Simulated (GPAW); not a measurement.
## ZrO2 (P4_2/nmc): the O K absorption edge

Aim: the dependence of the O K near-edge features of ZrO2 (P4_2/nmc) on volume.

Calculated with GPAW 26.7.0; X-ray absorption from dipole matrix elements to empty bands, plane-wave PAW PBE.

## 1. Starting point

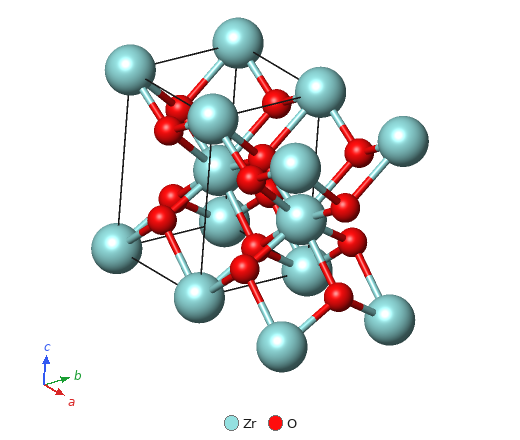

Start, viewed slightly off an axis; zirconium light teal, oxygen red. 2×1×1 cells are drawn. Some periodic images of atoms are drawn too.

Coordinates:

```xyz
6
Lattice="3.5961 0.0000 0.0000 0.0000 3.5961 0.0000 0.0000 0.0000 5.1770" Properties=species:S:1:pos:R:3 pbc="T T T"
Zr    1.7980    1.7980    2.5885
Zr    0.0000    0.0000    0.0000
O     1.7980    0.0000    4.1261
O     1.7980    0.0000    1.5376
O     0.0000    1.7980    3.6394
O     0.0000    1.7980    1.0509
```

## 2. Ground state of the crystal

A plain self-consistent run shows whether there is a gap, which decides the set-up of the core-hole run.

The input, scf.py:

```python
import numpy as np
from ase import Atoms
from ase.parallel import parprint, paropen
from gpaw import GPAW, PW, FermiDirac, Mixer, MixerDif, setup_paths
from gpaw.test import gen
setup_paths.insert(0, '.')
gen('O', name='nch1s', xcname='PBE', corehole=(1, 0, 0), write_xml=True)
from gpaw.mpi import world
world.barrier()

atoms = Atoms('Zr2O4',
    cell=[[3.5961, 0, 0],
     [0, 3.5961, 0],
     [0, 0, 5.177]],
    scaled_positions=[[0.5, 0.5, 0.5],
     [0, 0, 0],
     [0.5, 0, 0.797],
     [0.5, 0, 0.297],
     [0, 0.5, 0.703],
     [0, 0.5, 0.203]],
    pbc=True)
atoms.calc = calc = GPAW(legacy_gpaw=True, mode=PW(500, force_complex_dtype=True), xc='PBE', setups={2: 'nch1s'},
    kpts={'size': (7, 7, 5), 'gamma': True}, occupations=FermiDirac(0.05),
    charge=0, mixer=Mixer(0.1, 5, 50), maxiter=150,
    convergence={'density': 0.0001, 'eigenstates': 1e-6}, txt='scf.txt')
energy = atoms.get_potential_energy() + calc.get_reference_energy()
ef = calc.get_fermi_level()
out = dict(energy=energy, fermi=ef, forces=atoms.get_forces().tolist())
parprint(f'all-electron energy {energy:.4f} eV, Fermi level {ef:.4f} eV')
ev = np.array([[calc.get_eigenvalues(k, s) for k in range(len(calc.get_ibz_k_points()))] for s in range(calc.get_number_of_spins())])
out['homo'], out['lumo'], out['counts'] = ev[ev < ef].max(), ev[ev > ef].min(), sorted(set((ev < ef).sum((0, 2)).tolist()))
out['filled'] = (ev[:, 0] < ef).sum(1).tolist()
import json
with paropen('out.json', 'w') as f:
    json.dump(out, f)
```

Command:

```
$ OMP_NUM_THREADS=1 mpirun -n 4 gpaw python scf.py
```

Numbers of over 12 decimals in the logs are rounded to 6 here.

The program printed:

```text
Input parameters:
  convergence: {density: 0.0001,
                eigenstates: 1e-06}
  kpts: {gamma: True,
         size: (7, 7, 5)}
  maxiter: 150
  mixer: {backend: pulay,
          beta: 0.1,
          method: separate,
          nmaxold: 5,
          weight: 50}
  mode: {ecut: 500.0,
         force_complex_dtype: True,
         name: pw}
  occupations: {fixmagmom: False,
                name: fermi-dirac,
                width: 0.05}
  setups: {2: nch1s}
  xc: PBE

Initialize ...

[... PAW data sets ...]

Reference energy: -203950.551789  # eV

Spin-paired calculation

[... convergence settings ...]
Symmetries present (total): 4
  [... symmetry matrices ...]

245 k-points: 7 x 7 x 5 Monkhorst-Pack grid
48 k-points in the irreducible part of the Brillouin zone
       k-points in crystal coordinates                weights
   0:     0.00000000    0.00000000    0.00000000          1/245
   1:     0.00000000    0.00000000    0.20000000          2/245
   2:     0.00000000    0.00000000    0.40000000          2/245
   3:     0.00000000    0.14285714    0.00000000          2/245
   4:     0.00000000    0.14285714    0.20000000          4/245
   5:     0.00000000    0.14285714    0.40000000          4/245
   6:     0.00000000    0.28571429    0.00000000          2/245
   7:     0.00000000    0.28571429    0.20000000          4/245
   8:     0.00000000    0.28571429    0.40000000          4/245
   9:     0.00000000    0.42857143    0.00000000          2/245
          ...
  47:     0.42857143    0.42857143    0.40000000          8/245

Wave functions: Plane wave expansion
  Cutoff energy: 500.000 eV
  Number of coefficients (min, max): 1670, 1731
  Pulay-stress correction: 0.000000 eV/Ang^3 (de/decut=0.000000)
  Using FFTW library
  Wavefunction extrapolation:
    Improved wavefunction reuse through dual PAW basis

Occupation numbers: Fermi-Dirac:
  width: 0.0500  # eV

Eigensolver
   Davidson(niter=2)

Densities:
  Coarse grid: 20*20*27 grid
  Fine grid: 40*40*54 grid
  Total Charge: 0.000000

Density mixing:
  Method: separate
  Backend: pulay
  Linear mixing parameter: 0.1
  old densities: 5
  Width of damping distribution: 1.1
  Damping of long wavelength oscillations: 50

[... Hamiltonian set-up ...]
Number of atoms: 6
Number of atomic orbitals: 42
Number of bands in calculation: 33
Number of valence electrons: 48
Bands to converge: occupied

... initialized

Initializing position-dependent things.

Density initialized from atomic densities
Creating initial wave functions:
  33 bands from LCAO basis set

Positions:
   0 Zr     1.798050    1.798050    2.588500    ( 0.0000,  0.0000,  0.0000)
   1 Zr     0.000000    0.000000    0.000000    ( 0.0000,  0.0000,  0.0000)
   2 O      1.798050    0.000000    4.126069    ( 0.0000,  0.0000,  0.0000)
   3 O      1.798050    0.000000    1.537569    ( 0.0000,  0.0000,  0.0000)
   4 O      0.000000    1.798050    3.639431    ( 0.0000,  0.0000,  0.0000)
   5 O      0.000000    1.798050    1.050931    ( 0.0000,  0.0000,  0.0000)

Unit cell:
           periodic     x           y           z      points  spacing
  1. axis:    yes    3.596100    0.000000    0.000000    20     0.1798
  2. axis:    yes    0.000000    3.596100    0.000000    20     0.1798
  3. axis:    yes    0.000000    0.000000    5.177000    27     0.1917

  Lengths:   3.596100   3.596100   5.177000
  Angles:   90.000000  90.000000  90.000000

Effective grid spacing dv^(1/3) = 0.1837

iter:   1   -61.833602
iter:   2   -57.923395   -0.53  -0.88
iter:   3   -54.382262   -0.01  -0.99
iter:   4   -54.506883   -1.46  -1.37
iter:   5   -54.553683   -1.85  -1.41
iter:   6   -54.490354   -1.34  -1.91
iter:   7   -54.622906   -1.66  -2.22
iter:   8   -54.462175   -1.86  -1.84
iter:   9   -54.462046   -2.56  -2.50
iter:  10   -54.461532c  -2.94  -2.71
iter:  11   -54.461642c  -3.72  -3.13
iter:  12   -54.461692c  -5.14  -3.33
iter:  13   -54.461904c  -4.79  -3.27
iter:  14   -54.461703c  -4.54  -3.15
iter:  15   -54.461707c  -5.26  -4.30c
iter:  16   -54.461707c  -6.64c -4.21c

Converged after 16 iterations.

Dipole moment: (0.000000, -0.000000, -0.000002) |e|*Ang

Energy contributions relative to reference atoms: (reference = -203950.551789)

Kinetic:        +41.776984
Potential:      -47.777607
External:        +0.000000
XC:             -48.871230
Entropy (-ST):   -0.000000
Local:           +0.410145
SIC:             +0.000000
--------------------------
Free energy:    -54.461707
Extrapolated:   -54.461707

Showing only first 2 kpts
 Kpt  Band  Eigenvalues  Occupancy
  0    22      7.25358    2.00000
  0    23      7.26612    2.00000
  0    24     11.39297    0.00000
  0    25     11.91946    0.00000

  1    22      7.29257    2.00000
  1    23      7.29257    2.00000
  1    24     11.49504    0.00000
  1    25     12.06739    0.00000

Fermi level: 8.71006

Gap: 4.014 eV
Transition (v -> c):
  (s=0, k=18, n=23, [0.14, 0.29, 0.00]) -> (s=0, k=0, n=24, [0.00, 0.00, 0.00])
Direct/indirect transitions are different
Direct gap: 4.127 eV
Transition at: (s=0, k=0, n=23, [0.00, 0.00, 0.00])

Forces in eV/Ang:
  0 Zr    0.00000    0.00000    0.00000
  1 Zr    0.00000    0.00000   -0.00000
  2 O     0.00000    0.00000    0.08520
  3 O     0.00000    0.00000    0.08131
  4 O     0.00000    0.00000   -0.08131
  5 O     0.00000    0.00000   -0.08520
Scalar-relativistic atomic PBE calculation for O (Oxygen, Z=8)
Core hole in 1s state (1s occupation: 2.0)
300 radial gridpoints.
|------------------------------------------------|
|------------------------------------------------|
[... the atom generator's iteration count ...]

Energy contributions:
-------------------------
Kinetic:      +74.889487
XC:            -8.275248
Potential:   -141.614183
-------------------------
Total:        -74.999944

state      eigenvalue         ekin         rmax
-----------------------------------------------
1s^2.0 :   -18.913699    29.145489        0.129
2s^2.0 :    -0.880545     3.220963        0.871
2p^4.0 :    -0.331818     2.539146        0.819
-----------------------------------------------
(units: Bohr and Hartree)

Generating PAW setup
Kinetic energy of the core from tauc = 58.337696
Cutoffs:
rc(s)=1.300
rc(p)=1.130
rc(d)=1.170
rc(vbar)=1.300
rc(comp)=1.260
rc(nct)=1.300

Kinetic energy of the core states: 58.290978
Charge: 0.0
Core electrons: 2.0
Valence electrons: 6.0
Pseudo-core charge: 0.000736
Shape function alpha=6.299
Pseudo-electron charge 5.680117
state    eigenvalue         norm
--------------------------------
2s(2) :    -0.880545     1.081993
*s    :     0.119455
2p(4) :    -0.331818     0.878848
*p    :     0.668182
*d    :     0.000000
--------------------------------

Diagonalizing with gridspacing h=0.050

state   all-electron     PAW
-------------------------------
2s:      -0.880545    -0.881653
2p:      -0.331818    -0.335594
*d:                    0.049820
*f:                    0.077145
-------------------------------
all-electron energy -204005.0135 eV, Fermi level 8.7101 eV
```

Run time: 27 s. Hardware: 4 MPI ranks of Arm Neoverse N1, shared host; peak memory 0.21 GiB; 1.8 min of CPU time.

The mesh shows a gap of 4.01 eV, so the hole is first treated in a charged cell, without the excited electron.

## 3. Supercell without a hole, the energy reference

The photon energy needs a difference of total energies, so the cell and mesh of the coming hole run are first run without a hole.

Edit scf.py of step 2 so:

```diff
@@ -10,15 +10,21 @@
 
-atoms = Atoms('Zr2O4',
-    cell=[[3.5961, 0, 0],
-     [0, 3.5961, 0],
-     [0, 0, 5.177]],
-    scaled_positions=[[0.5, 0.5, 0.5],
+atoms = Atoms('Zr4O8',
+    cell=[[-3.5961, 3.5961, 0],
+     [-3.5961, -3.5961, 0],
+     [3.5961, 0, 5.177]],
+    scaled_positions=[[0.25, 0.75, 0.5],
+     [0.75, 0.25, 0.5],
      [0, 0, 0],
-     [0.5, 0, 0.797],
-     [0.5, 0, 0.297],
-     [0, 0.5, 0.703],
-     [0, 0.5, 0.203]],
+     [0.5, 0.5, 0],
+     [0.1485, 0.1485, 0.797],
+     [0.6485, 0.6485, 0.797],
+     [0.8985, 0.8985, 0.297],
+     [0.3985, 0.3985, 0.297],
+     [0.6015, 0.1015, 0.703],
+     [0.1015, 0.6015, 0.703],
+     [0.3515, 0.8515, 0.203],
+     [0.8515, 0.3515, 0.203]],
     pbc=True)
-atoms.calc = calc = GPAW(legacy_gpaw=True, mode=PW(500, force_complex_dtype=True), xc='PBE', setups={2: 'nch1s'},
-    kpts={'size': (7, 7, 5), 'gamma': True}, occupations=FermiDirac(0.05),
+atoms.calc = calc = GPAW(legacy_gpaw=True, mode=PW(500, force_complex_dtype=True), xc='PBE', setups={4: 'nch1s'},
+    kpts={'size': (4, 4, 4), 'gamma': True}, occupations=FermiDirac(0.02),
     charge=0, mixer=Mixer(0.1, 5, 50), maxiter=150,
```

The program printed:

```text
Input parameters:
  convergence: {density: 0.0001,
                eigenstates: 1e-06}
  kpts: {gamma: True,
         size: (4, 4, 4)}
  maxiter: 150
  mixer: {backend: pulay,
          beta: 0.1,
          method: separate,
          nmaxold: 5,
          weight: 50}
  mode: {ecut: 500.0,
         force_complex_dtype: True,
         name: pw}
  occupations: {fixmagmom: False,
                name: fermi-dirac,
[...]
2s(2) :    -0.880545     1.081993
*s    :     0.119455
2p(4) :    -0.331818     0.878848
*p    :     0.668182
*d    :     0.000000
--------------------------------

Diagonalizing with gridspacing h=0.050

state   all-electron     PAW
-------------------------------
2s:      -0.880545    -0.881653
2p:      -0.331818    -0.335594
*d:                    0.049820
*f:                    0.077145
-------------------------------
all-electron energy -408010.0297 eV, Fermi level 8.2650 eV
[key lines of the parts left out:]
Converged after 21 iterations.
Dipole moment: (0.000014, 0.000000, 0.000003) |e|*Ang
Free energy:   -108.926277
Fermi level: 8.26502
```

Elapsed: 99 s, on 4 MPI ranks; peak memory 0.28 GiB.

Reference energy: -408010.030 eV with the cores included.

[end of part 1 of 4]

[Banner, clock and machine lines of the logs are left out without a mark of their own.]

[Logs are printed without paths, hosts, clocks, repeated set-up lines and the standing remarks that a program may print on its own settings, such as how far it seeks lower states.]

[Hosts, paths, dates, database ids (printed as entryN), source tags and the programs' standing remarks are cut or masked in the printed files.]

[Lists of maxima count a maximum above −3 eV only where it reaches 4 % of the highest in the window and stands out from its surroundings by 2 % of it (1.5 % where it reaches 55 %); shoulders and weaker maxima are passed over, and of the rest the first, up to two pre-edge ones and the few strongest are named.]
